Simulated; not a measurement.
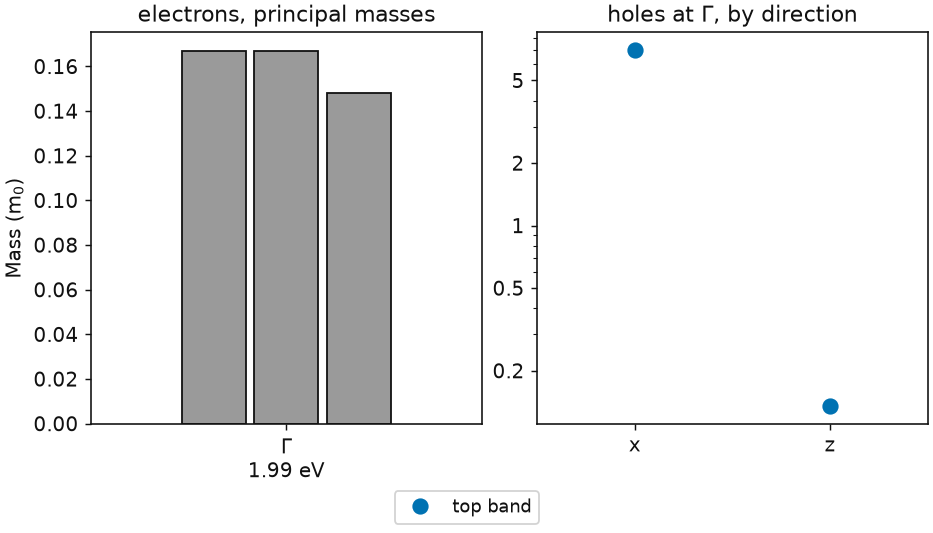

Effective masses at the band extrema of wurtzite ZnS, space group P6_3mc, 4 atoms in the cell (a = 3.811 Å, c = 6.234 Å (hexagonal axes)), in units of the free-electron mass, from finite differences of the levels. Left, the three principal masses of each conduction valley, with its energy above the valence top; right, the masses of the band at the valence top.

Computed with an electronic-structure code: LDA, all-electron LAPW, no spin polarisation, no spin-orbit coupling, 6×6×4 k mesh.

What are the masses of the lowest valley?

Answer. It lies at Γ, 1.99 eV above the valence top, with one mass of 0.148 and two of 0.167. Its 1 equivalent valley gives a density-of-states mass N^(2/3) (m1 m2 m3)^(1/3) = 0.16.

How do the hole masses depend on direction?

Answer. Along x (in the plane) 6.99; along z (along c) 0.135.

Not shown: two further valence bands at Γ, 0.016 eV under the top. Spin-orbit coupling would mix bands so close.

LDA, GGA and most meta-GGA functionals understate gaps. The usual form of ZnS is zincblende, though both occur. An understated gap makes light masses too light.

The run behind this (4 atoms in its input) took 9.9 s of wall time on one thread of AMD EPYC 9R45 (Zen 5), with a peak memory of 0.36 GiB. Command: `dft run input.yaml --threads 1 --pin off --max-ram 3072MiB --backend cpu --events-out ev --progress --plain --runs-dir out`. The host was shared, and the program was a development build.
